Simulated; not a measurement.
# An interface of HfC on HfN

This session takes HfN and sets out to strain HfC to the base's plane, then build the interface, and read its line-up and energy.

Method: DFT r2SCAN, scalar-relativistic, plane waves, PAW.

3 further runs of the same task are left out: 3 set aside as unsound or not needed.

## 1. The starting structure

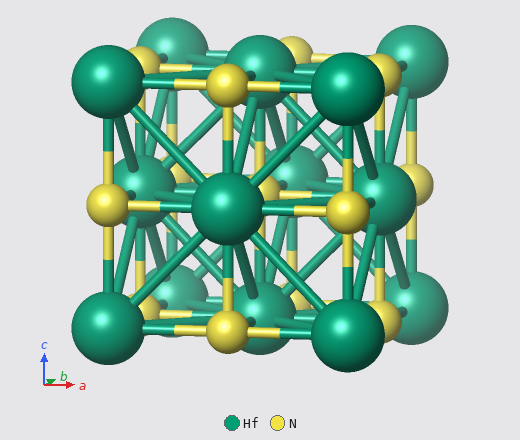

Start, viewed slightly off an axis; hafnium teal, nitrogen yellow. Atoms on the faces are drawn again on the opposite ones. The cell drawn here is the conventional one.

Structure file:

```cif
data_structure
_symmetry_space_group_name_H-M 'P 1'
_symmetry_Int_Tables_number 1
_cell_length_a 3.1999
_cell_length_b 3.1999
_cell_length_c 3.1999
_cell_angle_alpha 60.000
_cell_angle_beta 60.000
_cell_angle_gamma 60.000
_cell_volume 23.17
loop_
_atom_site_label
_atom_site_type_symbol
_atom_site_fract_x
_atom_site_fract_y
_atom_site_fract_z
_atom_site_occupancy
Hf1 Hf 0.00000 0.00000 0.00000 1
N1 N 0.50000 0.50000 0.50000 1
```

This cell was relaxed beforehand with the same method: volume 11.58 Å³/atom, gap on the mesh none (metal).

## 2. The film's bulk: HfC

Relaxed beforehand at this level: -7993.4502 eV/atom, gap on the mesh none (metal).

```cif
data_structure
_symmetry_space_group_name_H-M 'Fm-3m'
_symmetry_Int_Tables_number 225
_cell_length_a 4.6408
_cell_length_b 4.6408
_cell_length_c 4.6408
_cell_angle_alpha 90.000
_cell_angle_beta 90.000
_cell_angle_gamma 90.000
_cell_volume 99.95
loop_
_atom_site_label
_atom_site_type_symbol
_atom_site_symmetry_multiplicity
_atom_site_Wyckoff_symbol
_atom_site_fract_x
_atom_site_fract_y
_atom_site_fract_z
_atom_site_occupancy
Hf1 Hf 4 a 0.00000 0.00000 0.00000 1
C1 C 4 b 0.50000 0.00000 0.00000 1
```

## 3. HfC strained to the base's plane

The (111) plane of HfC is fitted to the (111) plane of HfN, a strain of -2.5 % along x and -2.5 % along y; the third vector and the atoms relax.

Contents of input.yaml:

```yaml
crystal:
  lattice:
    - [3.1999394429, 0.0, 0.0]
    - [-1.5999697215, 2.7712288482, 0.0]
    - [1.5999697215, 0.9237429494, 2.7615583284]
  atoms:
    - { symbol: Hf, position: [0.0, 0.0, 0.0] }
    - { symbol: C, position: [0.0, 0.5, 0.5] }
basis:
  ecutwfc: 500
kpoints:
  mp_grid: { grid: [12, 12, 12] }
hamiltonian:
  xc: r2scan
scf:
  occupations: { method: gaussian, width: 0.1 }
output:
  forces: true
  stress: true
  eigenvalues: true
relax:
  adjacent_minimum: "off"
  f_tol: 0.01
  max_steps: 50
  cell: { fix: [a, b, gamma], stress_tol: 0.1 }
```

Run with:

```
> dft run input.yaml --threads 2 --pin off --max-ram 5120MiB --backend cpu --events-out ev --progress --plain --runs-dir out
```

Log:

```text
Warning: RAYON_NUM_THREADS=2 ignored (pool sized by the plan → 2); use --threads N
Engine: dft, x86_64-unknown-linux-gnu
Pseudopotentials: kind: paw
Pseudopotential: Hf, paw, valence charge 26, recommended cutoff 500 eV (meta_gga), Hf.paw
Pseudopotential: C, paw, valence charge 4, recommended cutoff 500 eV (meta_gga), C.paw
Functional definition: r2SCAN
  parameter k0 = 0.174
  parameter k1 = 0.065
  parameter a1 = 4.9479
  exchange = r2scan_x(k0 = k0, k1 = k1, a1 = a1)
  correlation = r2scan_c
Crystal: 2 atoms, lattice volume = 24.489 Å³
Basis set: ecut = 500 eV, 623 PW (Γ), exchange–correlation on 96×96×100 points (64 copies of the dense FFT grid, shifted against one another)
Bands: 19, of which v1, the nominal top of the filled ones, is band 15 counted from 1 (14 counted from 0)
Symmetry: 12 space group operations
Space group: R-3m (ITA 166), of the structure as read, at distance tolerance 2.9e-5 Å
k-points: 189 of 1728
Non-local potential: Hf, projectors of the file, l = 0: 3, l = 1: 2, l = 2: 2, l = 3: 3
Non-local potential: C, projectors of the file, l = 0: 2, l = 1: 2, l = 2: 1
PAW form: soft (Blöchl's): semilocal exchange-correlation on the pseudo side does not see the compensation charge
PAW frozen core: Hf, regenerated for the run's functional (the file was generated under x = pbe(κ = 0.804, μ = 0.2195149727645171), c = pbe(β = 0.06672455060314922))
PAW frozen core: C, regenerated for the run's functional (the file was generated under x = pbe(κ = 0.804, μ = 0.2195149727645171), c = pbe(β = 0.06672455060314922))
PAW one-centre angular grid: Hf, 974 points (default); XC on 160 Gauss nodes
PAW one-centre angular grid: C, 302 points (default); XC on 239 of its mesh's 2573 points in the sphere
Initial density: superposition of atomic densities (neutral atoms: chi_scale 0, normalization atom), corrected by the library's trained network
Initial wavefunctions: pseudopotential atomic-orbital guess
Functional: x = r2scan, c = r2scan; τ floored in thin density (d = 2e-4 eV/Å³)
SCF iter   1: F=—  HF=-15986.797686 eV  |F-HF|=—  |Δ(HF+E_count)|=         —  Δρ=9.49e-3  dr2=1.45e-2  dr2_τ=1.41e-1  ethr=1.77e-3  ⟨swp⟩=4.4  Hψ=14271  notcnv=0
preconditioner: auto → Kerker (q_TF=auto, 2.822 Å⁻¹)  [metal: Δε(μ)=0.013 eV  Ē_g=19.188 eV  σ=0.100 eV  W_gap=0.07  n_scr=14 (ndim 8)  ℏωp=39.7 eV  f_vac=0.000  D(μ)=0.28/eV (n_scr^D=0)]
SCF iter   2: F=—  HF=-15986.831483 eV  |F-HF|=—  |Δ(HF+E_count)|=   3.38e-2  Δρ=6.25e-3  dr2=1.03e-2  dr2_τ=8.93e-4  ethr=4.82e-5  ⟨swp⟩=2.0  Hψ=8692  notcnv=0
SCF iter   3: F=—  HF=-15986.830461 eV  |F-HF|=—  |Δ(HF+E_count)|=   1.02e-3  Δρ=4.42e-3  dr2=4.12e-3  dr2_τ=1.87e-4  ethr=3.45e-5  ⟨swp⟩=2.0  Hψ=5304  notcnv=0
SCF iter   4: F=—  HF=-15986.831077 eV  |F-HF|=—  |Δ(HF+E_count)|=   6.16e-4  Δρ=8.06e-4  dr2=1.35e-4  dr2_τ=6.60e-6  ethr=1.37e-5  ⟨swp⟩=2.0  Hψ=4872  notcnv=0
SCF iter   5: F=—  HF=-15986.831118 eV  |F-HF|=—  |Δ(HF+E_count)|=   4.08e-5  Δρ=4.92e-4  dr2=7.95e-5  dr2_τ=7.03e-6  ethr=4.49e-7  ⟨swp⟩=2.0  Hψ=5206  notcnv=0
SCF iter   6: F=—  HF=-15986.831128 eV  |F-HF|=—  |Δ(HF+E_count)|=   1.08e-5  Δρ=1.95e-4  dr2=1.18e-5  dr2_τ=9.37e-8  ethr=2.65e-7  ⟨swp⟩=2.0  Hψ=4705  notcnv=0
SCF iter   7: F=—  HF=-15986.831134 eV  |F-HF|=—  |Δ(HF+E_count)|=   5.34e-6  Δρ=4.44e-5  dr2=5.92e-7  dr2_τ=2.97e-9  ethr=3.95e-8  ⟨swp⟩=2.0  Hψ=4933  notcnv=0
SCF iter   8: F=-15986.831134 eV  HF=-15986.831134 eV  |F-HF|=1.07e-9  |Δ(HF+E_count)|=   4.25e-7  Δρ=5.94e-6  dr2=6.80e-9  dr2_τ=4.82e-10  ethr=3.33e-10  ⟨swp⟩=3.2  Hψ=16182  notcnv=0
SCF 1 converged in 8 iterations: F = -15986.831134 eV  dr2 = 6.80e-9
relax step   1: F+E_penalty+E_count = -15986.83113419 eV  Δ(F+E_penalty+E_count) = +0.000e0 eV  max|allowed force component| = 2.104e-30 eV/Å  Δτ_max = 0.0000 Å  P = +5.063 GPa  Ω = 24.489 Å³  fix = [a, b, gamma]  reactions: a +12.579, b +12.579 GPa  (8 SCF iters, dr2 threshold 1.00e-7 eV, accepted)
Crystal: 2 atoms, lattice volume = 23.435 Å³
Basis set: ecut = 500 eV, 609 PW (Γ), exchange–correlation on 96×96×100 points (64 copies of the dense FFT grid, shifted against one another)
Initial density: handed on by an earlier stage of this run
Initial wavefunctions: those handed on with the density
iter 1 solved again at ethr=1.98e-5 eV; its pass at ethr=3.10e-3 eV (dr2=5.94e-3 eV) is discarded
SCF iter   1: F=—  HF=-15986.750536 eV  |F-HF|=—  |Δ(HF+E_count)|=         —  Δρ=5.58e-3  dr2=6.14e-3  dr2_τ=5.74e-2  ethr=1.98e-5  ⟨swp⟩=1.9  Hψ=24237  notcnv=0
preconditioner: auto → Kerker (q_TF=auto, 2.843 Å⁻¹)  [metal: Δε(μ)=0.042 eV  Ē_g=19.093 eV  σ=0.100 eV  W_gap=0.23  n_scr=14 (ndim 8)  ℏωp=40.6 eV  f_vac=0.000  D(μ)=0.25/eV (n_scr^D=0)]
SCF iter   2: F=—  HF=-15986.818180 eV  |F-HF|=—  |Δ(HF+E_count)|=   6.76e-2  Δρ=4.28e-3  dr2=4.62e-3  dr2_τ=1.16e-4  ethr=1.98e-5  ⟨swp⟩=2.0  Hψ=7178  notcnv=0
SCF iter   3: F=—  HF=-15986.817981 eV  |F-HF|=—  |Δ(HF+E_count)|=   1.99e-4  Δρ=2.11e-3  dr2=1.18e-3  dr2_τ=3.87e-4  ethr=1.54e-5  ⟨swp⟩=2.0  Hψ=5605  notcnv=0
SCF iter   4: F=—  HF=-15986.817778 eV  |F-HF|=—  |Δ(HF+E_count)|=   2.04e-4  Δρ=6.86e-4  dr2=1.03e-4  dr2_τ=2.14e-6  ethr=3.94e-6  ⟨swp⟩=2.0  Hψ=5159  notcnv=0
SCF iter   5: F=—  HF=-15986.817802 eV  |F-HF|=—  |Δ(HF+E_count)|=   2.38e-5  Δρ=2.98e-4  dr2=2.42e-5  dr2_τ=2.98e-6  ethr=3.44e-7  ⟨swp⟩=2.0  Hψ=6048  notcnv=0
SCF iter   6: F=—  HF=-15986.817798 eV  |F-HF|=—  |Δ(HF+E_count)|=   3.39e-6  Δρ=8.64e-5  dr2=1.69e-6  dr2_τ=9.78e-8  ethr=8.07e-8  ⟨swp⟩=2.0  Hψ=5717  notcnv=0
SCF iter   7: F=—  HF=-15986.817800 eV  |F-HF|=—  |Δ(HF+E_count)|=   2.14e-6  Δρ=3.50e-5  dr2=2.63e-7  dr2_τ=4.54e-9  ethr=5.65e-9  ⟨swp⟩=2.0  Hψ=6438  notcnv=0
SCF iter   8: F=-15986.817801 eV  HF=-15986.817801 eV  |F-HF|=9.05e-9  |Δ(HF+E_count)|=   3.78e-7  Δρ=9.10e-6  dr2=1.69e-8  dr2_τ=1.15e-9  ethr=6.67e-10  ⟨swp⟩=6.0  Hψ=18407  notcnv=0
SCF 2 converged in 8 iterations: F = -15986.817801 eV  dr2 = 1.69e-8
relax step   2: F+E_penalty+E_count = -15986.81780066 eV  Δ(F+E_penalty+E_count) = +1.333e-2 eV  max|allowed force component| = 8.415e-30 eV/Å  Δτ_max = 0.0000 Å  P = +17.788 GPa  Ω = 23.435 Å³  energy of the carried Pulay correction = +1.650e-4 eV  fix = [a, b, gamma]  (8 SCF iters, dr2 threshold 2.00e-7 eV, rejected (line search))
Crystal: 2 atoms, lattice volume = 24.062 Å³
iter 1 solved again at ethr=7.02e-6 eV; its pass at ethr=3.10e-3 eV (dr2=2.11e-3 eV) is discarded
SCF iter   1: F=—  HF=-15986.824744 eV  |F-HF|=—  |Δ(HF+E_count)|=         —  Δρ=3.41e-3  dr2=2.31e-3  dr2_τ=2.15e-2  ethr=7.02e-6  ⟨swp⟩=2.1  Hψ=22480  notcnv=0
preconditioner: auto → Kerker (q_TF=auto, 2.830 Å⁻¹)  [metal: Δε(μ)=0.022 eV  Ē_g=19.063 eV  σ=0.100 eV  W_gap=0.12  n_scr=14 (ndim 8)  ℏωp=40.1 eV  f_vac=0.000  D(μ)=0.28/eV (n_scr^D=0)]
SCF iter   2: F=—  HF=-15986.845372 eV  |F-HF|=—  |Δ(HF+E_count)|=   2.06e-2  Δρ=2.60e-3  dr2=1.80e-3  dr2_τ=3.90e-5  ethr=7.02e-6  ⟨swp⟩=2.0  Hψ=6423  notcnv=0
SCF iter   3: F=—  HF=-15986.845167 eV  |F-HF|=—  |Δ(HF+E_count)|=   2.04e-4  Δρ=8.83e-4  dr2=1.78e-4  dr2_τ=1.04e-4  ethr=6.01e-6  ⟨swp⟩=2.0  Hψ=5321  notcnv=0
SCF iter   4: F=—  HF=-15986.845173 eV  |F-HF|=—  |Δ(HF+E_count)|=   5.09e-6  Δρ=4.17e-4  dr2=4.04e-5  dr2_τ=1.41e-6  ethr=5.94e-7  ⟨swp⟩=2.2  Hψ=5680  notcnv=0
SCF iter   5: F=—  HF=-15986.845184 eV  |F-HF|=—  |Δ(HF+E_count)|=   1.11e-5  Δρ=2.17e-4  dr2=1.32e-5  dr2_τ=1.44e-6  ethr=1.35e-7  ⟨swp⟩=2.0  Hψ=6078  notcnv=0
SCF iter   6: F=—  HF=-15986.845178 eV  |F-HF|=—  |Δ(HF+E_count)|=   5.66e-6  Δρ=5.48e-5  dr2=7.42e-7  dr2_τ=3.99e-8  ethr=4.42e-8  ⟨swp⟩=2.0  Hψ=5671  notcnv=0
SCF iter   7: F=—  HF=-15986.845180 eV  |F-HF|=—  |Δ(HF+E_count)|=   1.89e-6  Δρ=2.05e-5  dr2=9.68e-8  dr2_τ=2.81e-9  ethr=2.47e-9  ⟨swp⟩=2.0  Hψ=6424  notcnv=0
SCF iter   8: F=—  HF=-15986.845180 eV  |F-HF|=—  |Δ(HF+E_count)|=   1.40e-7  Δρ=5.67e-6  dr2=6.74e-9  dr2_τ=3.43e-10  ethr=3.23e-10  ⟨swp⟩=2.0  Hψ=6241  notcnv=0
SCF iter   9: F=—  HF=-15986.845180 eV  |F-HF|=—  |Δ(HF+E_count)|=   1.13e-8  Δρ=2.92e-6  dr2=2.28e-9  dr2_τ=1.13e-10  ethr=2.25e-11  ⟨swp⟩=2.0  Hψ=6430  notcnv=0
SCF iter  10: F=-15986.845180 eV  HF=-15986.845180 eV  |F-HF|=1.27e-11  |Δ(HF+E_count)|=  2.51e-10  Δρ=3.81e-7  dr2=2.45e-11  dr2_τ=4.12e-12  ethr=1.00e-12  ⟨swp⟩=4.0  Hψ=15830  notcnv=0
SCF 3 converged in 10 iterations: F = -15986.845180 eV  dr2 = 2.45e-11
relax step   3: F+E_penalty+E_count = -15986.84518000 eV  Δ(F+E_penalty+E_count) = -1.405e-2 eV  max|allowed force component| = 1.052e-30 eV/Å  Δτ_max = 0.0000 Å  P = +9.896 GPa  Ω = 24.062 Å³  energy of the carried Pulay correction = +6.590e-5 eV  fix = [a, b, gamma]  reactions: a +15.063, b +15.063 GPa  (10 SCF iters, accepted)
Crystal: 2 atoms, lattice volume = 24.044 Å³
iter 1 solved again at ethr=8.00e-9 eV; its pass at ethr=3.10e-3 eV (dr2=2.40e-6 eV) is discarded
SCF iter   1: F=—  HF=-15986.845190 eV  |F-HF|=—  |Δ(HF+E_count)|=         —  Δρ=1.02e-4  dr2=2.14e-6  dr2_τ=1.83e-5  ethr=8.00e-9  ⟨swp⟩=2.0  Hψ=20040  notcnv=0
preconditioner: auto → Kerker (q_TF=auto, 2.831 Å⁻¹)  [metal: Δε(μ)=0.022 eV  Ē_g=19.045 eV  σ=0.100 eV  W_gap=0.12  n_scr=14 (ndim 8)  ℏωp=40.1 eV  f_vac=0.000  D(μ)=0.28/eV (n_scr^D=0)]
SCF iter   2: F=—  HF=-15986.845209 eV  |F-HF|=—  |Δ(HF+E_count)|=   1.94e-5  Δρ=7.72e-5  dr2=1.59e-6  dr2_τ=3.50e-8  ethr=7.13e-9  ⟨swp⟩=2.0  Hψ=6420  notcnv=0
SCF iter   3: F=—  HF=-15986.845209 eV  |F-HF|=—  |Δ(HF+E_count)|=   9.66e-8  Δρ=3.73e-5  dr2=3.72e-7  dr2_τ=1.26e-7  ethr=5.31e-9  ⟨swp⟩=2.0  Hψ=5657  notcnv=0
SCF iter   4: F=-15986.845209 eV  HF=-15986.845209 eV  |F-HF|=1.39e-8  |Δ(HF+E_count)|=   6.82e-8  Δρ=1.32e-5  dr2=4.07e-8  dr2_τ=1.31e-9  ethr=6.67e-10  ⟨swp⟩=4.0  Hψ=12834  notcnv=0
SCF 4 converged in 4 iterations: F = -15986.845209 eV  dr2 = 4.07e-8
relax step   4: F+E_penalty+E_count = -15986.84520882 eV  Δ(F+E_penalty+E_count) = -2.881e-5 eV  max|allowed force component| = 1.052e-30 eV/Å  Δτ_max = 0.0000 Å  P = +10.119 GPa  Ω = 24.044 Å³  energy of the carried Pulay correction = +6.882e-5 eV  fix = [a, b, gamma]  reactions: a +15.180, b +15.180 GPa  (4 SCF iters, dr2 threshold 2.00e-7 eV, accepted)
Basis set: ecut = 500 eV, 609 PW (Γ), exchange–correlation on 96×96×96 points (64 copies of the dense FFT grid, shifted against one another)
Initial wavefunctions: pseudopotential atomic-orbital guess (no wavefunctions were taken with the density)
iter 1 solved again at ethr=3.78e-9 eV; its pass at ethr=3.10e-3 eV (dr2=1.13e-6 eV) is discarded
SCF iter   1: F=—  HF=-15986.845138 eV  |F-HF|=—  |Δ(HF+E_count)|=         —  Δρ=2.66e-5  dr2=4.96e-8  dr2_τ=5.76e-8  ethr=3.78e-9  ⟨swp⟩=3.6  Hψ=26291  notcnv=0
preconditioner: auto → Kerker (q_TF=auto, 2.831 Å⁻¹)  [metal: Δε(μ)=0.022 eV  Ē_g=19.046 eV  σ=0.100 eV  W_gap=0.12  n_scr=14 (ndim 8)  ℏωp=40.1 eV  f_vac=0.000  D(μ)=0.28/eV (n_scr^D=0)]
SCF iter   2: F=—  HF=-15986.845139 eV  |F-HF|=—  |Δ(HF+E_count)|=   1.13e-7  Δρ=1.45e-5  dr2=1.25e-8  dr2_τ=4.66e-9  ethr=1.65e-10  ⟨swp⟩=2.0  Hψ=5932  notcnv=0
SCF iter   3: F=—  HF=-15986.845139 eV  |F-HF|=—  |Δ(HF+E_count)|=   3.44e-8  Δρ=5.05e-6  dr2=3.20e-9  dr2_τ=5.28e-10  ethr=4.16e-11  ⟨swp⟩=2.0  Hψ=5680  notcnv=0
SCF iter   4: F=—  HF=-15986.845139 eV  |F-HF|=—  |Δ(HF+E_count)|=   3.17e-9  Δρ=1.96e-6  dr2=8.43e-10  dr2_τ=3.39e-11  ethr=1.07e-11  ⟨swp⟩=2.0  Hψ=6427  notcnv=0
SCF iter   5: F=-15986.845139 eV  HF=-15986.845139 eV  |F-HF|=8.55e-11  |Δ(HF+E_count)|=   1.02e-9  Δρ=5.35e-7  dr2=4.80e-11  dr2_τ=8.09e-12  ethr=1.00e-12  ⟨swp⟩=3.0  Hψ=16386  notcnv=0
SCF 5 converged in 5 iterations: F = -15986.845139 eV  dr2 = 4.80e-11
relax step   5: F+E_penalty+E_count = -15986.84513865 eV  Δ(F+E_penalty+E_count) = +7.017e-5 eV  max|allowed force component| = 2.104e-30 eV/Å  Δτ_max = 0.0000 Å  P = +10.120 GPa  Ω = 24.044 Å³  fix = [a, b, gamma]  reactions: a +15.182, b +15.182 GPa  stress off target by 2.61e-3 GPa on what of the cell is left free  SCF on the basis re-selected at this cell (its energy is not comparable with the rows above)  (5 SCF iters)
basis re-selected at this cell: Δ(F+E_penalty+E_count) = +7.017e-5 eV, ΔP = +0.002 GPa vs the last step (what re-selecting the basis moved, of the pressure what is left beyond the Pulay correction that the steps carried, after the strain that the cell walked since its last selection, with what the two solves' SCF thresholds leave and, on support functions, any second-order correction that the steps lacked; it is no measure of the basis error at this ecutwfc). The dense FFT grid was sized anew with the basis: this SCF ran on 24×24×24 points, the steps before it on 24×24×25, so part of this shift can come from that change (see relax.cell in the input reference). This SCF's stress stands 2.61e-3 GPa from its target on what of the cell is left free (relax.cell.stress_tol is 1.00e-1 GPa) and its largest allowed force component is 2.10e-30 eV/Å (relax.f_tol is 1.00e-2 eV/Å): within both
SCF converged after 5 iterations
Free energy (F): -15986.845139 eV
Harris-Foulkes:  -15986.845139 eV  (|F-HF|=8.55e-11)
Internal energy: -15986.843728 eV  (E = F + TS)
E sigma→0 (E₀):  -15986.844433 eV
Entropy (-TS):   -0.001410 eV (-0.705 meV/atom)
Fermi energy:    21.100929 eV
--- Per-component energies (eV) ---
  E_band       = 126.673598
  E_kinetic    = 515.642462
  E_local      = -4870.204107  (includes V_loc(G=0)·N_el)
  E_nonlocal   = -1221.025521
  E_hartree    = 2316.621909
  E_xc         = -332.939123
  E_vxc        = -361.355179  (∫ρ·V_xc dr)
  E_paw        = -7053.747413  (= ΣΔE_a)
  E_vpaw       = 1412.669635  (= ΣTr[D̂ρ^β])
  E_aug_tail   = 0.000003  (compensation charges beyond the density's cutoff)
  E_vtau       = 17.702487  (kinetic-family band-sum trace: ∫τ·v_τ [+ j·A + Jᵃ·Aᵃ] dr)
  E_ewald      = -5341.488686
  E_core_change = 0.296748  (= ΣΔE_core)
  E_smearing   = -0.001410  (= −TS)
  E_closure    = -0.000000  (closes the sum)
  Σ components = -15986.845139   (vs F -15986.845139, Δ=0.00e0)
--- Forces (eV/Å), atoms counted from 1 ---
  atom   1  Hf     0.00000000     0.00000000     0.00000000
  atom   2  C      0.00000000    -0.00000000     0.00000000
  max |Σ_I F_I| component: 4.21e-30 eV/Å
--- Stress (GPa, compression-positive) ---
       15.181952      -0.000000      -0.000000
       -0.000000      15.181952      -0.000000
       -0.000000      -0.000000      -0.002606
  P = ⅓ Tr σ = 10.1204 GPa (101.204 kbar)
--- Band table (eV; the first three rows and the last of 189) ---
  k-point 0: bands = ["-41.6894", "-9.4832", "-9.4495", "-9.4495", "7.7795", "9.8828", "9.8952", "9.8952", "9.9003", "9.9985", "9.9985", "9.9986", "21.9612", "22.2492", "22.2492", "22.2835", "22.8406", "22.8406", "24.7445"]
  k-point 1: bands = ["-41.6864", "-9.5380", "-9.4536", "-9.4536", "7.9590", "9.8852", "9.9000", "9.9000", "9.9038", "9.9946", "9.9946", "9.9988", "20.7223", "21.4115", "21.4115", "23.1884", "23.2105", "23.2105", "25.5850"]
  k-point 2: bands = ["-41.6782", "-9.6845", "-9.4648", "-9.4648", "8.4635", "9.8978", "9.9133", "9.9133", "9.9162", "9.9843", "9.9843", "9.9992", "19.1895", "20.2713", "20.2713", "23.7731", "23.7731", "23.9055", "27.2489"]
  k-point 188: bands = ["-41.6204", "-10.0696", "-9.8871", "-9.6576", "9.7389", "9.9175", "9.9406", "9.9571", "9.9635", "9.9682", "9.9751", "11.0292", "16.5572", "18.1024", "18.3878", "25.1755", "25.5103", "27.7285", "30.5203"]
--- Relaxed structure (4 steps of the walk, 3 accepted, 1 SCFs on fresh bases) ---
  F+E_penalty+E_count = -15986.84513865 eV   max|allowed force component| = 2.104e-30 eV/Å   (the final SCF, on the basis selected at the relaxed cell)
  cell:  # Å, volume = 24.0437 Å³
    - [3.199939442944326, 2.8867421150212116e-11, -3.8624679628841925e-11]
    - [-1.5999697214971633, 2.771228848147178, 1.9312419573481136e-11]
    - [1.5999697214965574, 0.9237429494016378, 2.7113548058001706]
  atoms:
    - { symbol: Hf, position: [-4.4970303127526505e-49, -3.2920546720808107e-49, -3.9875606507026905e-60] }
    - { symbol: C, position: [5.551115123125783e-17, 0.4999999999999999, 0.5] }
```

Run time: 46 s. Hardware: 2 threads of Intel Xeon Platinum 8175M at 2.50GHz (Skylake/Cascade Lake), shared host; peak memory 0.54 GiB.

Step by step:

```csv
step,E - E(step 1) (eV/cell),largest force component (eV/Å),pressure (GPa),volume (Å³)
1,0.0000,0.0000,5.06,24.49
2,0.0133,0.0000,17.79,23.43
3,-0.0140,0.0000,9.90,24.06
4,-0.0141,0.0000,10.12,24.04
5,-0.0140,0.0000,10.12,24.04
```

Step 1 is the start. Step 5 repeats the geometry before it on a plane-wave basis chosen anew for that cell, so its energy need not be comparable with the rows above. Step 2 was tried and not accepted.

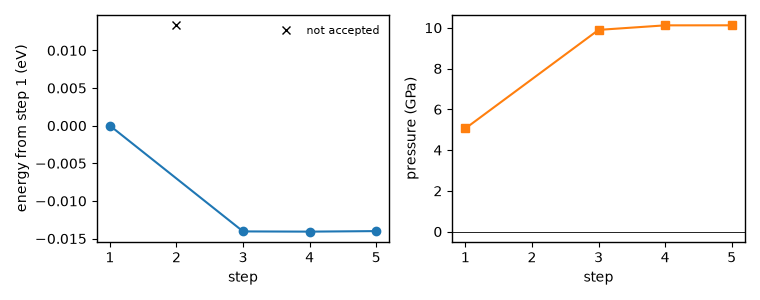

Energy and pressure along the relaxation.

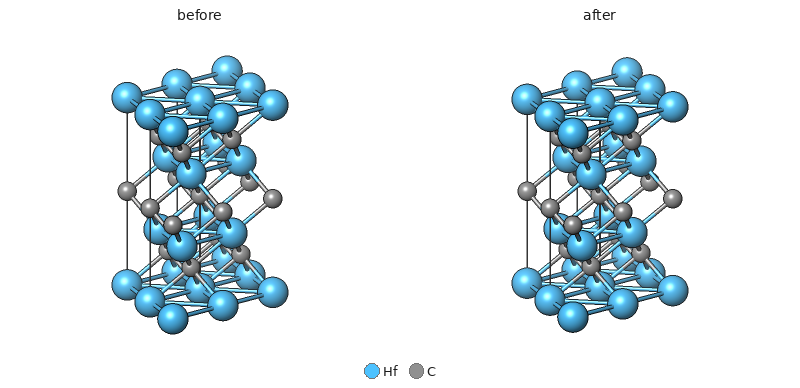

The structure before (left) and after (right) the relaxation, drawn at the same scale. The change is too small to see at this scale.

Lengths and angles in the start's conventional setting:

|  | before | after | change |
| --- | --- | --- | --- |
| a (Å) | 3.200 | 3.200 | 0.0 % |
| b (Å) | 3.200 | 3.200 | 0.0 % |
| c (Å) | 8.285 | 8.134 | -1.8 % |
| volume (Å³/atom) | 12.24 | 12.02 | -1.8 % |
| shortest distance (Å) | 2.306 | 2.292 | -0.6 % |
| space group (0.01 Å) | R-3m | R-3m | same |

Forces and stress were held to the start's 12 operations: a distortion of lower symmetry was not tested.

[end of part 1 of 3]
